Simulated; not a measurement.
# Bands by layer and vacuum level of bilayer InSe, part 2 of 5

How far below the vacuum do the levels of bilayer InSe lie, and where along the normal do they sit?

What experiments report for this system:
- Band energy, 2L, splitting at Gamma between v and v1 (±3/2): 0.87 eV (micro-ARPES; exfoliated bilayer under graphene; 100 K; Graphene-covered film; difference of two fitted band energies). “Indirect to direct gap crossover in two-dimensional InSe revealed by ARPES”, 2019, arxiv:1901.06943.

DFT, PBE, plane-wave PAW, default files, scalar-relativistic (the session's first sound run).

So far. Step 2 (The crystal that the slab is cut from): The DOS rests on a finite mesh, so a small value at the Fermi level is uncertain. At the Fermi level the DOS is 0.06 states/eV a cell, a small value.

## 3. Relaxation

System of this step: InSe. The cell holds 8 atoms: 4 Se and 4 In. Its edges and angles: a = 4.050 Å, b = 4.050 Å, c = 28.476 Å, α = 90.0°, β = 90.0°, γ = 120.0°. It derives from InSe. How the cell was made: sheets cut from a layered crystal; 2 sheets. Regions: L1, 1 atom (1 Se); L2, 1 atom (1 In); L3, 1 atom (1 In); rest, 5 atoms (3 Se and 2 In). Vacuum lies along c.

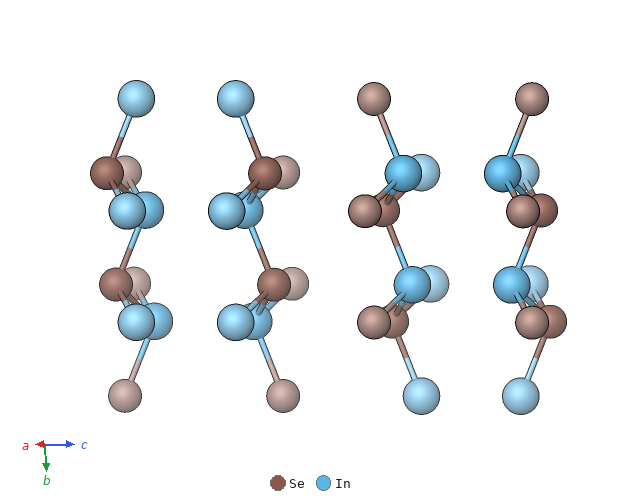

The cell of this step (selenium brown, indium blue). 1×2×1 cells are drawn. Some periodic images of atoms are drawn too.

The cut or typed positions aren't at rest, and spectra shift with geometry, so the relaxation comes first. A dispersion term is on, which sets the spacing of the sheets.

The input, input.yaml:

```yaml
crystal:
  lattice:
    - [4.05, 0.0, 0.0]
    - [-2.025, 3.507402885, 0.0]
    - [0.0, 0.0, 28.47628]
  atoms:
    - { symbol: Se, position: [0.333333333, 0.666666667, 0.736622902] }
    - { symbol: In, position: [0.666666667, 0.333333333, 0.703923757] }
    - { symbol: In, position: [0.666666667, 0.333333333, 0.593341195] }
    - { symbol: Se, position: [0.333333333, 0.666666667, 0.56064205] }
    - { symbol: Se, position: [0.666666667, 0.333333333, 0.43935795] }
    - { symbol: In, position: [0.333333333, 0.666666667, 0.406658805] }
    - { symbol: In, position: [0.333333333, 0.666666667, 0.296076243] }
    - { symbol: Se, position: [0.666666667, 0.333333333, 0.263377098] }
kpoints:
  mp_grid: { grid: [6, 6, 1] }
scf:
  occupations: { method: fermi_dirac, width: 0.02 }
  n_extra_bands: 8
hamiltonian:
  xc: pbe
  pseudopotentials: { kind: paw }
  dispersion: d3bj
output:
  forces: true
  write_potential: true
  volumetric_format: []
relax:
  f_tol: 0.03
  max_steps: 45
  cell: { fix: [c, alpha, beta] }
```

Command:

```sh
dft run input.yaml --threads 4 --pin off --max-ram 14336MiB --backend cpu --events-out ev --progress --plain --runs-dir out
```

Numbers of over 12 decimals in the logs are rounded to 6 here.

Output:

```text
[...]
Crystal: 8 atoms, lattice volume = 404.505 Å³
Basis set: ecut = 420 eV, 7883 PW (Γ), exchange–correlation on 60×60×384 points (8 copies of the dense FFT grid, shifted against one another)
Bands: 66, of which v1, the nominal top of the filled ones, is band 58 counted from 1 (57 counted from 0)
Symmetry: 12 space group operations
[...]
k-points: 7 of 36
[...]
SCF iter   1: F=—  HF=-44272.000256 eV  |F-HF|=—  |Δ(HF+E_count)|=         —  Δρ=1.62e-3  dr2=4.49e-2  ethr=1.77e-3  ⟨swp⟩=7.6  Hψ=1970  notcnv=0
[...]
SCF iter   7: F=-44271.995551 eV  HF=-44271.995551 eV  |F-HF|=3.87e-9  |Δ(HF+E_count)|=   1.03e-7  Δρ=1.68e-6  dr2=1.91e-8  ethr=8.62e-11  ⟨swp⟩=9.1  Hψ=3222  notcnv=0
SCF 1 converged in 7 iterations: F = -44271.995551 eV  dr2 = 1.91e-8
[...]
relax step   1: F+E_penalty+E_count = -44271.99555082 eV  Δ(F+E_penalty+E_count) = +0.000e0 eV  max|allowed force component| = 2.948e0 eV/Å  Δτ_max = 0.0000 Å  P = +3.597 GPa  Ω = 404.505 Å³  fix = [c, alpha, beta]  reactions: c +0.230 GPa  (7 SCF iters, dr2 threshold 1.00e-7 eV, accepted)
Crystal: 8 atoms, lattice volume = 412.068 Å³
Basis set: ecut = 420 eV, 8039 PW (Γ), exchange–correlation on 60×60×384 points (8 copies of the dense FFT grid, shifted against one another)
[...]
iter 1 solved again at ethr=2.76e-4 eV; its pass at ethr=3.10e-3 eV (dr2=3.20e-1 eV) is discarded
[...]
SCF iter   8: F=-44273.814834 eV  HF=-44273.814833 eV  |F-HF|=2.84e-7  |Δ(HF+E_count)|=   3.99e-6  Δρ=7.18e-6  dr2=2.64e-7  ethr=6.90e-10  ⟨swp⟩=8.9  Hψ=3643  notcnv=0
SCF 2 converged in 8 iterations: F = -44273.814834 eV  dr2 = 2.64e-7
relax step   2: F+E_penalty+E_count = -44273.81483352 eV  Δ(F+E_penalty+E_count) = -1.819e0 eV  max|allowed force component| = 2.922e-1 eV/Å  Δτ_max = 0.1946 Å  P = +0.128 GPa  Ω = 412.068 Å³  energy of the carried Pulay correction = -8.850e-4 eV  fix = [c, alpha, beta]  reactions: c +0.755 GPa  (8 SCF iters, dr2 threshold 8.00e-7 eV, accepted)
Crystal: 8 atoms, lattice volume = 397.000 Å³
Basis set: ecut = 420 eV, 7823 PW (Γ), exchange–correlation on 60×60×384 points (8 copies of the dense FFT grid, shifted against one another)
[...]
SCF iter   8: F=-44273.851888 eV  HF=-44273.851887 eV  |F-HF|=8.08e-8  |Δ(HF+E_count)|=   1.32e-6  Δρ=4.01e-6  dr2=8.36e-8  ethr=6.90e-10  ⟨swp⟩=10.0  Hψ=3696  notcnv=0
SCF 3 converged in 8 iterations: F = -44273.851888 eV  dr2 = 8.36e-8
  Residual-converged pass: ⟨swp⟩=1.0  Hψ=490  notcnv=0  max |occ|·‖R‖ = 6.9e-9 eV (tolerance 1.0e-8 eV)  dr2=8.36e-8  dr2_onsite=6.22e-9  max |Δocc| = 1.7e-22
relax step   3: F+E_penalty+E_count = -44273.85188755 eV  Δ(F+E_penalty+E_count) = -3.705e-2 eV  max|allowed force component| = 2.607e-1 eV/Å  Δτ_max = 0.1914 Å  P = -0.266 GPa  Ω = 397.000 Å³  energy of the carried Pulay correction = +9.043e-4 eV  fix = [c, alpha, beta]  reactions: c -0.634 GPa  (8 SCF iters, dr2 threshold 8.00e-7 eV, accepted)
[...]
relax step   4: F+E_penalty+E_count = -44273.87260150 eV  Δ(F+E_penalty+E_count) = -2.071e-2 eV  max|allowed force component| = 2.134e-2 eV/Å  Δτ_max = 0.1164 Å  P = -0.010 GPa  Ω = 399.193 Å³  energy of the carried Pulay correction = +6.373e-4 eV  fix = [c, alpha, beta]  reactions: c -0.126 GPa  (7 SCF iters, dr2 threshold 8.00e-7 eV, accepted)
[...]
relax step   5: F+E_penalty+E_count = -44273.87433982 eV  Δ(F+E_penalty+E_count) = -1.738e-3 eV  max|allowed force component| = 2.527e-2 eV/Å  Δτ_max = 0.0649 Å  P = +0.037 GPa  Ω = 400.680 Å³  energy of the carried Pulay correction = +4.576e-4 eV  fix = [c, alpha, beta]  reactions: c +0.030 GPa  (10 SCF iters, accepted)
Basis set: ecut = 420 eV, 7871 PW (Γ), exchange–correlation on 54×54×384 points (8 copies of the dense FFT grid, shifted against one another)
[...]
SCF iter   5: F=-44273.873901 eV  HF=-44273.873901 eV  |F-HF|=3.64e-11  |Δ(HF+E_count)|=   1.39e-9  Δρ=9.32e-8  dr2=1.70e-11  ethr=1.00e-12  ⟨swp⟩=6.9  Hψ=2717  notcnv=0
SCF 6 converged in 5 iterations: F = -44273.873901 eV  dr2 = 1.70e-11
relax step   6: F+E_penalty+E_count = -44273.87390106 eV  Δ(F+E_penalty+E_count) = +4.388e-4 eV  max|allowed force component| = 2.530e-2 eV/Å  Δτ_max = 0.0000 Å  P = +0.035 GPa  Ω = 400.680 Å³  fix = [c, alpha, beta]  reactions: c +0.028 GPa  stress off target by 3.90e-2 GPa on what of the cell is left free  SCF on the basis re-selected at this cell (its energy is not comparable with the rows above)  (5 SCF iters)
basis re-selected at this cell: Δ(F+E_penalty+E_count) = +4.388e-4 eV, ΔP = -0.002 GPa vs the last step (what re-selecting the basis moved, of the pressure what is left beyond the Pulay correction that the steps carried, after the strain that the cell walked since its last selection, with what the two solves' SCF thresholds leave and, on support functions, any second-order correction that the steps lacked; it is no measure of the basis error at this ecutwfc). The dense FFT grid was sized anew with the basis: this SCF ran on 27×27×192 points, the steps before it on 30×30×192, so part of this shift can come from that change (see relax.cell in the input reference). [rest of the remark cut]
WARN: The input density's exchange-correlation potential varies sharply where the density is thin. Do not read a vacuum level from v_tot or v_xc, or from such a field of the output density. On a cell that repeats whose density bears no net charge and no dipole along the vacuum's axis use v_es (v_loc + v_h of the components); under efield.dipole_correction with no amplitude use v_es + v_field, which holds any external [...]
SCF converged after 5 iterations
Free energy (F): -44273.873901 eV
[...]
Internal energy: -44273.873901 eV  (E = F + TS)
E sigma→0 (E₀):  -44273.873901 eV
Fermi energy:    2.177082 eV
[...]
--- Forces (eV/Å), atoms counted from 1 ---
  atom   1  Se    -0.00000000    -0.00000000     0.02272776
  atom   2  In     0.00000000     0.00000000    -0.02530097
  atom   3  In    -0.00000000     0.00000000     0.01877219
  atom   4  Se     0.00000000    -0.00000000    -0.01488960
  atom   5  Se    -0.00000000     0.00000000     0.01488960
  atom   6  In     0.00000000    -0.00000000    -0.01877219
  atom   7  In     0.00000000    -0.00000000     0.02530097
  atom   8  Se     0.00000000     0.00000000    -0.02272776
  max |Σ_I F_I| component: 1.85e-17 eV/Å
--- Stress (GPa, compression-positive) ---
        0.039042       0.000000      -0.000000
        0.000000       0.039042       0.000000
       -0.000000       0.000000       0.027887
  P = ⅓ Tr σ = 0.0353 GPa (0.353 kbar)
--- Band table (eV; the first three rows and the last of 7) ---
  k-point 0: bands = [... 54 lower, 0.8918, 0.9507, 0.9507, 1.5894, 2.7149, 3.4089, 4.1596, 4.1851, ... 4 higher]
  k-point 1: bands = [... 54 lower, 0.6095, 0.6972, 1.1712, 1.6017, 3.7486, 4.0012, 4.7364, 4.9000, ... 4 higher]
  k-point 2: bands = [... 54 lower, 0.1340, 0.2484, 0.9090, 1.0162, 3.6546, 3.7999, 3.9933, 4.0709, ... 4 higher]
  k-point 6: bands = [... 54 lower, -0.0752, -0.0752, 0.3801, 0.3801, 3.7202, 4.0187, 4.4103, 4.4103, ... 4 higher]
--- Relaxed structure (5 steps of the walk, 5 accepted, 1 SCFs on fresh bases) ---
  F+E_penalty+E_count = -44273.87390106 eV   max|allowed force component| = 2.530e-2 eV/Å   (the final SCF, on the basis selected at the relaxed cell)
  cell:  # Å, volume = 400.6798 Å³
    - [4.030805, 0, 0]
    - [-2.015402, 3.490779, 0]
    - [0, 0, 28.47628]
  atoms:
    - { symbol: Se, position: [0.333333, 0.666667, 0.741576] }
    - { symbol: In, position: [0.666667, 0.333333, 0.696313] }
    - { symbol: In, position: [0.666667, 0.333333, 0.598154] }
    - { symbol: Se, position: [0.333333, 0.666667, 0.553006] }
    - { symbol: Se, position: [0.666667, 0.333333, 0.446994] }
    - { symbol: In, position: [0.333333, 0.666667, 0.401846] }
    - { symbol: In, position: [0.333333, 0.666667, 0.303687] }
    - { symbol: Se, position: [0.666667, 0.333333, 0.258424] }
```

Elapsed: 18 s, on 4 threads of Arm Neoverse V2, shared host; peak memory 1 GiB; 70 s of CPU time.

The steps of the relaxation:

| step | energy less that of the first step (eV) | largest force component (eV/Å) | pressure (GPa) | volume (Å³) |
| --- | --- | --- | --- | --- |
| 1 | 0.0000 | 2.9481 | 3.60 | 404.51 |
| 2 | -1.8193 | 0.2922 | 0.13 | 412.07 |
| 3 | -1.8563 | 0.2607 | -0.27 | 397.00 |
| 4 | -1.8771 | 0.0213 | -0.01 | 399.19 |
| 5 | -1.8788 | 0.0253 | 0.04 | 400.68 |
| 6* | -1.8783 | 0.0253 | 0.04 | 400.68 |

Relaxation steps marked * repeat the geometry before them on a plane-wave basis chosen anew for their cell, so energy and pressure can jump there.

Forces are held to the 12 operations that the run works with; a distortion that breaks them can't arise in this run.

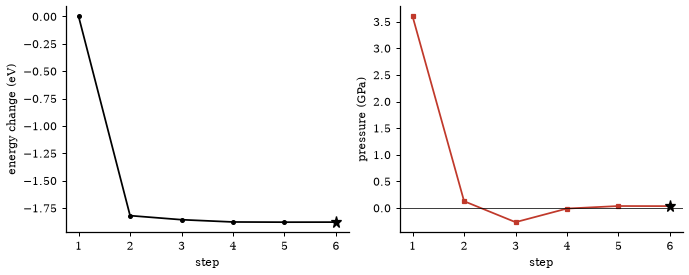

Energy and pressure along the relaxation. Stars mark steps on a basis chosen anew.

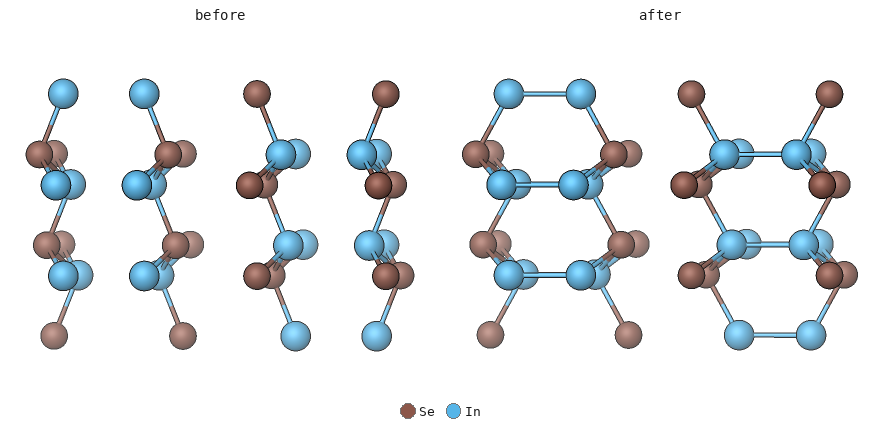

Before and after, at one scale.

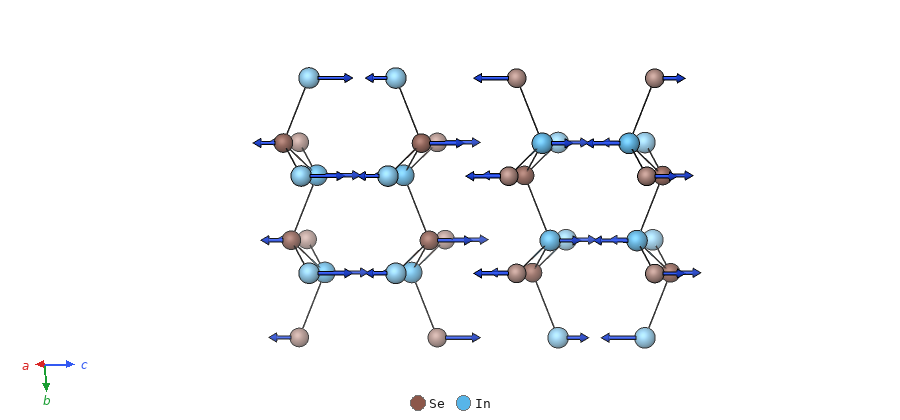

Displacements in the relaxation, exaggerated, measured against the changing cell; the longest in the cell stands for 0.22 Å. 1×2×1 cells are drawn. Some periodic images of atoms are drawn too.

| cell as run | before | after | change |
| --- | --- | --- | --- |
| a (Å) | 4.050 | 4.031 | -0.5 % |
| b (Å) | 4.050 | 4.031 | -0.5 % |

The atoms that moved most (Å, along periodic axes as changes of fractional coordinates times the final cell, across vacuum about the mean position):

| atom | dx | dy | dz | length |
| --- | --- | --- | --- | --- |
| Se4 | 0.000 | 0.000 | -0.217 | 0.217 |
| Se5 | 0.000 | 0.000 | 0.217 | 0.217 |
| In7 | 0.000 | 0.000 | 0.217 | 0.217 |
| In2 | 0.000 | 0.000 | -0.217 | 0.217 |
| Se1 | 0.000 | 0.000 | 0.141 | 0.141 |
| Se8 | 0.000 | 0.000 | -0.141 | 0.141 |
| In6 | 0.000 | 0.000 | -0.137 | 0.137 |
| In3 | 0.000 | 0.000 | 0.137 | 0.137 |

This step gave:

```yaml
free_energy: -44273.8739 eV
fermi_energy: 2.177 eV
symmetry_operations: 12
pressure: 0.03532 GPa
gap_on_the_k_mesh: 1.113 eV
ionisation_potential_upper_face: 5.697 eV
upper_vacuum_level_less_the_lowest_empty_level_kohn_sham_affinity: 4.584 eV
ionisation_potential_lower_face: 5.697 eV
```

The relaxation ends with a largest force component of 0.025 eV/Å.

(Part 2 of 5 ends here.)

[Logs are printed without paths, hosts, clocks, repeated set-up lines and the standing remarks that a program may print on its own settings, such as how far it seeks lower states.]

[Hosts, paths, dates, database ids (printed as entryN), source tags and the programs' standing remarks are cut or masked in the printed files.]

[Maps of the electrostatic potential energy from the program leave out the sawtooth potential of an applied field or a dipole correction, so their vacuum need not be flat; work functions include it.]
